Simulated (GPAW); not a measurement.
The S K edge of atom 3 in KTiS2 (R-3m), with 3 Ti at 2.52 Å and 3 K at 3.10 Å (distorted octahedral, site symmetry 3m), was computed in 2 ways: excited-electron core hole (neutral cell) and no core hole. Program and functional: GPAW, LDA, Gaussian full width 0.9 eV up to 4 eV, rising linearly to 3.5 eV at 25 eV; cells of 4 and 16 atoms (the run without a hole in the smaller).

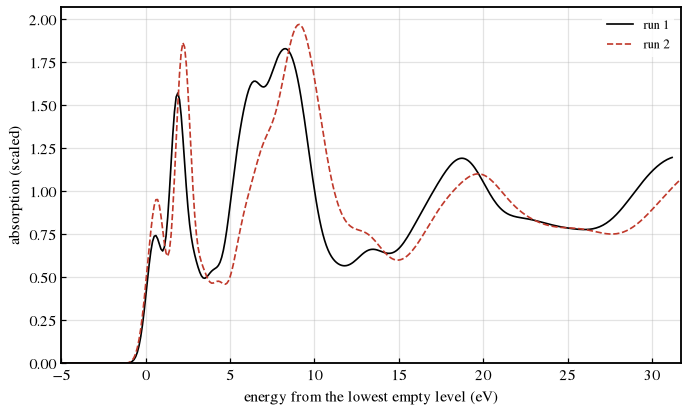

Each run is counted from its own lowest empty level or Fermi level and scaled to a mean of 1 over its first 20 eV.

**Question.** Which run is which?

Run 1: excited-electron core hole (neutral cell) (area from −2 to 6 eV 5.3, main maxima 0.6 eV (0.74), 1.9 eV (1.57), 6.5 eV (1.64), 8.3 eV (1.83) and 18.7 eV (1.19)). Run 2: no core hole (area from −2 to 6 eV 5.1, main maxima 0.7 eV (0.95), 2.2 eV (1.86), 9.1 eV (1.97) and 19.7 eV (1.10)). With each curve scaled to its own mean, the area from −2 to 6 eV with the hole is 5.3 against 5.1, and the centre of weight from −1 to 20 eV moves by +0.1 eV (first and strongest maxima below 20 eV: 0.7 eV (0.95), 2.2 eV (1.86), 9.1 eV (1.97) and 19.7 eV (1.10) without the hole, 0.6 eV (0.74), 1.9 eV (1.57), 6.5 eV (1.64) and 8.3 eV (1.83) with it); the shape changes all the same, by 27 % r.m.s.

What the underlying runs cost (GPAW, LDA, KTiS2, cutoff 430 eV), all on 4 MPI ranks of Arm Neoverse N1, shared host:

| run | atoms | k-mesh | spectrum's k-mesh | empty bands | core hole | wall time |
| --- | --- | --- | --- | --- | --- | --- |
| SCF | 4 | 8×8×8 | – | – | – | 2.9 min |
| core-level spectrum | 4 | 11×11×11 | 7×7×7 | 59 | – | 12 min |
| core-level spectrum | 16 | 3×3×3 | 4×4×4 | 224 | XCH | 19 min |

[Hosts, paths, dates, database ids (printed as entryN), source tags and the programs' standing remarks are cut or masked in the printed files.]

[Lists of maxima count a maximum above −3 eV only where it reaches 4 % of the highest in the window and stands out from its surroundings by 2 % of it (1.5 % where it reaches 55 %); shoulders and weaker maxima are passed over, and of the rest the first, up to two pre-edge ones and the few strongest are named.]
